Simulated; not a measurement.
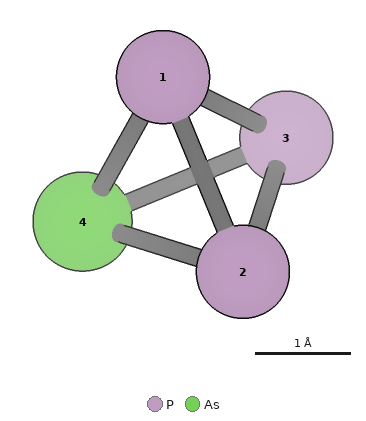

Fig. 1: The starting structure (ball-and-stick view, seen at a tilt; atoms are numbered from 1 in the order of the input). Bond lengths as drawn: As–P 2.32 Å and P–P 2.22 Å.

**Run report: AsP$_{3}$, molecular dynamics**

AsP$_{3}$, computed with RKS r2SCAN-rvv10/6-31G*.

The geometry comes from this level: r2SCAN-D4/def2-SVP. Figures and captions count atoms from 1; the log counts them from 0 in places.

Input file:
```yaml
crystal:
  periodic: [false, false, false]
  atoms:
    - {symbol: P, position_ang: [-0.365761, 1.308203, 0.164513]}
    - {symbol: P, position_ang: [1.364142, -0.052632, -0.092345]}
    - {symbol: P, position_ang: [-0.524611, -0.443508, -1.183329]}
    - {symbol: As, position_ang: [-0.473771, -0.812063, 1.111162]}
basis:
  gaussian: {orbitals: "6-31G*"}
hamiltonian: {xc: {name: r2SCAN}, dispersion: rvv10}
md: {timestep: 0.5 fs, n_steps: 15, ensemble: nvt_langevin, temperature: 1500, initial_velocities: maxwell_boltzmann, friction: 0.01, seed: 950}
scf: {omitted_lower_state_checks: [starts]}
```

Command:
```bash
dft run in.yaml --threads 4 --pin off --events-out ev --progress --plain --max-ram 3916MiB
```

What the program printed:
```
Functional definition: r2SCAN+rVV10
  name "r2SCAN+rVV10"
  cite "Furness, Kaplan, Ning, Perdew & Sun, J. Phys. Chem. Lett. 11, 8208 (2020) doi:10.1021/acs.jpclett.0c02405"
  cite "Furness, Kaplan, Ning, Perdew & Sun, J. Phys. Chem. Lett. 11, 9248 (2020) doi:10.1021/acs.jpclett.0c03077"
  cite "Vydrov & Van Voorhis, J. Chem. Phys. 133, 244103 (2010) doi:10.1063/1.3521275"
  cite "Sabatini, Gorni & de Gironcoli, Phys. Rev. B 87, 041108(R) (2013) doi:10.1103/PhysRevB.87.041108"
  cite "Ning et al., Phys. Rev. B 106, 075422 (2022) doi:10.1103/PhysRevB.106.075422"
  parent "r2scan"
  parameter k0 = 0.174
  parameter k1 = 0.065
  parameter a1 = 4.9479
  exchange = r2scan_x(k0 = k0, k1 = k1, a1 = a1)
  correlation = r2scan_c + rvv10(11.95, 0.0093)
these checks for a lower state are left out or cut short: starts
985 factors; their error is unknown
mean field evaluation 1: about -88693.6433 eV, gradient 1.7e1 eV
mean field evaluation 2: about -88692.5622 eV, gradient 2.4e1 eV
mean field evaluation 4: about -88694.4547 eV, gradient 1.5e0 eV
mean field evaluation 8: about -88694.3793 eV, gradient 3.9e-2 eV
mean field -88694.37925509 eV, -3259.4583184150 hartree, gradient 7.3e-5 eV, S^2 0.000000; 0 other end points of the search recorded, 0 dependent functions left out
the calculation of the forces begins
reference -88694.37926328 eV, -3259.4583187160 hartree; 39, 39 occupied and 53, 53 virtual orbitals, 985 factors
md step     0: t =     0.00 fs  T =  1125.0 K  F+E_penalty+E_count = -88694.37925509 eV  E_kin = 0.581670 eV  (26 SCF iters)
these checks for a lower state are left out or cut short: starts, cluster_reference, orbital_swaps, neighbouring_geometries, increment
985 factors; their error is unknown
mean field evaluation 16: about -88694.4576 eV, gradient 4.0e-1 eV
mean field -88694.37819439 eV, -3259.4582794352 hartree, gradient 1.0e-5 eV, S^2 0.000000; 0 other end points of the search recorded, 0 dependent functions left out
[... from here on the field's lines of each further geometry are left out, up to the last ...]
md step     1: t =     0.50 fs  T =  1001.8 K  F+E_penalty+E_count = -88694.37819439 eV  E_kin = 0.517979 eV  (35 SCF iters)
md step     2: t =     1.00 fs  T =  1114.5 K  F+E_penalty+E_count = -88694.37646931 eV  E_kin = 0.576259 eV  (35 SCF iters)
md step     3: t =     1.50 fs  T =   990.6 K  F+E_penalty+E_count = -88694.37395777 eV  E_kin = 0.512163 eV  (35 SCF iters)
md step     4: t =     2.00 fs  T =   958.2 K  F+E_penalty+E_count = -88694.37069091 eV  E_kin = 0.495428 eV  (35 SCF iters)
md step     5: t =     2.50 fs  T =   965.9 K  F+E_penalty+E_count = -88694.36685384 eV  E_kin = 0.499388 eV  (36 SCF iters)
md step     6: t =     3.00 fs  T =   972.4 K  F+E_penalty+E_count = -88694.36247527 eV  E_kin = 0.502786 eV  (35 SCF iters)
md step     7: t =     3.50 fs  T =   933.1 K  F+E_penalty+E_count = -88694.35762073 eV  E_kin = 0.482475 eV  (36 SCF iters)
md step     8: t =     4.00 fs  T =   860.9 K  F+E_penalty+E_count = -88694.35259989 eV  E_kin = 0.445113 eV  (35 SCF iters)
md step     9: t =     4.50 fs  T =   763.4 K  F+E_penalty+E_count = -88694.34800131 eV  E_kin = 0.394682 eV  (36 SCF iters)
md step    10: t =     5.00 fs  T =   702.4 K  F+E_penalty+E_count = -88694.34376909 eV  E_kin = 0.363182 eV  (36 SCF iters)
md step    11: t =     5.50 fs  T =   740.4 K  F+E_penalty+E_count = -88694.33970142 eV  E_kin = 0.382811 eV  (35 SCF iters)
md step    12: t =     6.00 fs  T =   736.2 K  F+E_penalty+E_count = -88694.33620582 eV  E_kin = 0.380637 eV  (35 SCF iters)
md step    13: t =     6.50 fs  T =   681.4 K  F+E_penalty+E_count = -88694.33288875 eV  E_kin = 0.352295 eV  (37 SCF iters)
md step    14: t =     7.00 fs  T =   612.4 K  F+E_penalty+E_count = -88694.32944822 eV  E_kin = 0.316625 eV  (37 SCF iters)
the calculation of the forces begins
reference -88694.32607679 eV, -3259.4563641485 hartree; 39, 39 occupied and 53, 53 virtual orbitals, 985 factors
these checks for a lower state are left out or cut short: starts
985 factors; their error is unknown
mean field evaluation 128: about -88694.4065 eV, gradient 3.3e-1 eV
mean field -88694.32606858 eV, -3259.4563638470 hartree, gradient 1.2e-5 eV, S^2 0.000000; 0 other end points of the search recorded, 0 dependent functions left out
the calculation of the forces begins
reference -88694.32607679 eV, -3259.4563641485 hartree; 39, 39 occupied and 53, 53 virtual orbitals, 985 factors
md step    15: t =     7.50 fs  T =   635.4 K  F+E_penalty+E_count = -88694.32606858 eV  E_kin = 0.328523 eV  (36 SCF iters)
```

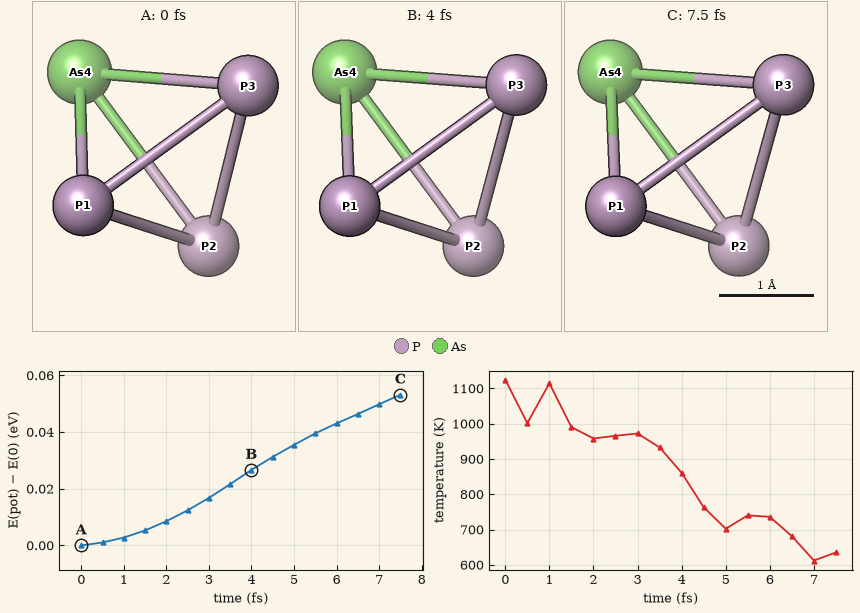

Fig. 2: Frames of the molecular dynamics (ball-and-stick, seen at a tilt) above the curves, on which the letters mark them. The trajectory kept here has 16 frames over 7.5 fs. The temperature starts at 1125 K, ranges from 612 to 1125 K and averages 717 K over the second half. The potential energy ends 0.053 eV above its first value. After an unweighted best fit of the last frame on the first, the root-mean-square displacement is 0.03 Å.

```
Total energy: -88694.32607679 eV, -3259.4563641485 hartree
Atom 0 at    -0.320286     1.314466     0.150936 Å, force    -0.184279    -0.406416    -0.071054 eV/Å
Atom 1 at     1.346194    -0.090823    -0.134985 Å, force    -0.238972    -0.157751    -0.304509 eV/Å
Atom 2 at    -0.592110    -0.430221    -1.233077 Å, force     0.509457     0.212685     1.216508 eV/Å
Atom 3 at    -0.459369    -0.813360     1.130040 Å, force    -0.086206     0.351482    -0.840945 eV/Å
Dipole moment:    -0.022737    -0.049383     0.084158 e Å
Checks for a lower state left out: starts
```

Trajectory as extended XYZ (Å, eV, eV/Å), 16 frames, from step=0 to step=15:
```
4
Properties=species:S:1:pos:R:3:forces:R:3 step=0 time_fs=0.0 energy=-88694.37926 temperature=1125.0
P    -0.3658    1.3082    0.1645    0.0578  -0.1681  -0.0398
P     1.3641   -0.0526   -0.0923   -0.1812   0.0197  -0.0046
P    -0.5246   -0.4435   -1.1833    0.0800   0.0738   0.1463
As   -0.4738   -0.8121    1.1112    0.0434   0.0745  -0.1019
4
Properties=species:S:1:pos:R:3:forces:R:3 step=1 time_fs=0.5 energy=-88694.37819 temperature=1001.8
P    -0.3613    1.3080    0.1649    0.0318  -0.1670  -0.0470
P     1.3635   -0.0551   -0.0947   -0.1928  -0.0066  -0.0253
P    -0.5290   -0.4418   -1.1875    0.1168   0.0833   0.2528
As   -0.4734   -0.8117    1.1135    0.0443   0.0903  -0.1804
4
Properties=species:S:1:pos:R:3:forces:R:3 step=2 time_fs=1.0 energy=-88694.37647 temperature=1114.5
P    -0.3570    1.3081    0.1652    0.0058  -0.1735  -0.0544
P     1.3624   -0.0578   -0.0971   -0.1985  -0.0299  -0.0480
P    -0.5338   -0.4405   -1.1913    0.1522   0.0960   0.3533
As   -0.4729   -0.8116    1.1158    0.0405   0.1074  -0.2509
4
Properties=species:S:1:pos:R:3:forces:R:3 step=3 time_fs=1.5 energy=-88694.37396 temperature=990.6
P    -0.3529    1.3084    0.1654   -0.0178  -0.1909  -0.0616
P     1.3613   -0.0606   -0.0993   -0.2057  -0.0496  -0.0747
P    -0.5387   -0.4394   -1.1952    0.1910   0.1122   0.4547
As   -0.4719   -0.8118    1.1179    0.0324   0.1283  -0.3185
4
Properties=species:S:1:pos:R:3:forces:R:3 step=4 time_fs=2.0 energy=-88694.37069 temperature=958.2
P    -0.3489    1.3093    0.1650   -0.0379  -0.2190  -0.0671
P     1.3605   -0.0631   -0.1016   -0.2168  -0.0661  -0.0995
P    -0.5432   -0.4382   -1.1992    0.2291   0.1292   0.5539
As   -0.4708   -0.8120    1.1197    0.0256   0.1559  -0.3873
4
Properties=species:S:1:pos:R:3:forces:R:3 step=5 time_fs=2.5 energy=-88694.36685 temperature=965.9
P    -0.3451    1.3104    0.1644   -0.0559  -0.2535  -0.0730
P     1.3596   -0.0658   -0.1042   -0.2253  -0.0793  -0.1220
P    -0.5475   -0.4373   -1.2032    0.2634   0.1473   0.6485
As   -0.4697   -0.8123    1.1215    0.0178   0.1854  -0.4535
4
Properties=species:S:1:pos:R:3:forces:R:3 step=6 time_fs=3.0 energy=-88694.36248 temperature=972.4
P    -0.3413    1.3113    0.1636   -0.0765  -0.2837  -0.0765
P     1.3585   -0.0685   -0.1065   -0.2296  -0.0936  -0.1478
P    -0.5521   -0.4365   -1.2071    0.2992   0.1638   0.7390
As   -0.4685   -0.8126    1.1233    0.0069   0.2134  -0.5147
4
Properties=species:S:1:pos:R:3:forces:R:3 step=7 time_fs=3.5 energy=-88694.35762 temperature=933.1
P    -0.3375    1.3119    0.1625   -0.1011  -0.3046  -0.0757
P     1.3573   -0.0709   -0.1087   -0.2313  -0.1120  -0.1753
P    -0.5568   -0.4357   -1.2108    0.3366   0.1762   0.8238
As   -0.4673   -0.8130    1.1249   -0.0041   0.2404  -0.5728
4
Properties=species:S:1:pos:R:3:forces:R:3 step=8 time_fs=4.0 energy=-88694.35260 temperature=860.9
P    -0.3342    1.3124    0.1610   -0.1227  -0.3203  -0.0727
P     1.3561   -0.0733   -0.1112   -0.2342  -0.1285  -0.1997
P    -0.5616   -0.4348   -1.2145    0.3707   0.1836   0.9006
As   -0.4662   -0.8133    1.1265   -0.0137   0.2653  -0.6282
4
Properties=species:S:1:pos:R:3:forces:R:3 step=9 time_fs=4.5 energy=-88694.34800 temperature=763.4
P    -0.3316    1.3128    0.1593   -0.1347  -0.3373  -0.0686
P     1.3550   -0.0759   -0.1141   -0.2411  -0.1368  -0.2193
P    -0.5661   -0.4338   -1.2178    0.3988   0.1868   0.9637
As   -0.4652   -0.8135    1.1277   -0.0230   0.2873  -0.6758
4
Properties=species:S:1:pos:R:3:forces:R:3 step=10 time_fs=5.0 energy=-88694.34377 temperature=702.4
P    -0.3292    1.3132    0.1577   -0.1423  -0.3563  -0.0668
P     1.3539   -0.0786   -0.1173   -0.2469  -0.1403  -0.2361
P    -0.5702   -0.4330   -1.2210    0.4222   0.1910   1.0180
As   -0.4640   -0.8138    1.1283   -0.0330   0.3057  -0.7151
4
Properties=species:S:1:pos:R:3:forces:R:3 step=11 time_fs=5.5 energy=-88694.33970 temperature=740.4
P    -0.3270    1.3135    0.1561   -0.1510  -0.3704  -0.0671
P     1.3528   -0.0812   -0.1208   -0.2484  -0.1444  -0.2514
P    -0.5741   -0.4323   -1.2242    0.4427   0.1955   1.0680
As   -0.4629   -0.8140    1.1285   -0.0433   0.3193  -0.7495
4
Properties=species:S:1:pos:R:3:forces:R:3 step=12 time_fs=6.0 energy=-88694.33621 temperature=736.2
P    -0.3250    1.3136    0.1544   -0.1576  -0.3781  -0.0653
P     1.3515   -0.0840   -0.1245   -0.2473  -0.1463  -0.2660
P    -0.5783   -0.4314   -1.2270    0.4601   0.1956   1.1080
As   -0.4617   -0.8140    1.1287   -0.0552   0.3288  -0.7768
4
Properties=species:S:1:pos:R:3:forces:R:3 step=13 time_fs=6.5 energy=-88694.33289 temperature=681.4
P    -0.3233    1.3139    0.1528   -0.1610  -0.3895  -0.0649
P     1.3501   -0.0866   -0.1281   -0.2499  -0.1455  -0.2802
P    -0.5828   -0.4307   -1.2293    0.4781   0.1978   1.1444
As   -0.4607   -0.8138    1.1290   -0.0671   0.3372  -0.7994
4
Properties=species:S:1:pos:R:3:forces:R:3 step=14 time_fs=7.0 energy=-88694.32945 temperature=612.4
P    -0.3218    1.3144    0.1518   -0.1685  -0.4025  -0.0687
P     1.3483   -0.0890   -0.1315   -0.2487  -0.1477  -0.2933
P    -0.5875   -0.4303   -1.2313    0.4952   0.2057   1.1820
As   -0.4600   -0.8135    1.1294   -0.0780   0.3445  -0.8199
4
Properties=species:S:1:pos:R:3:forces:R:3 step=15 time_fs=7.5 energy=-88694.32607 temperature=635.4
P    -0.3203    1.3145    0.1509   -0.1843  -0.4064  -0.0711
P     1.3462   -0.0908   -0.1350   -0.2390  -0.1578  -0.3045
P    -0.5921   -0.4302   -1.2331    0.5095   0.2127   1.2165
As   -0.4594   -0.8134    1.1300   -0.0862   0.3515  -0.8409
```

Key numbers:

| quantity | value |
| --- | --- |
| outcome | finished |
| mean temperature over the second half | 717 K |
| trajectory | 15 steps, 7.5 fs |
| ensemble | nvt_langevin |
| temperature in the input | 1500 K |
| time step | 0.5 fs |
| potential energy (last step) | −88694.3261 eV |
| SCF solution under orbital rotations (last step) | stable |
| largest force (length of the vector) (last step) | 1.336 eV/Å |
| dipole moment (last step) | 0.48 D |
| hardware | 4 threads of Arm Neoverse V2, 23 GiB of memory available, shared host |
| wall time | 44 s (CPU time 2.8 min) |
| peak memory | 0.37 GiB |

So short a trajectory is not equilibrated. The logged temperature at the start can lie below the typed one, since it is counted over all degrees of freedom. The temperature stays far from the 1500 K of the thermostat over the second half: the run isn't equilibrated.
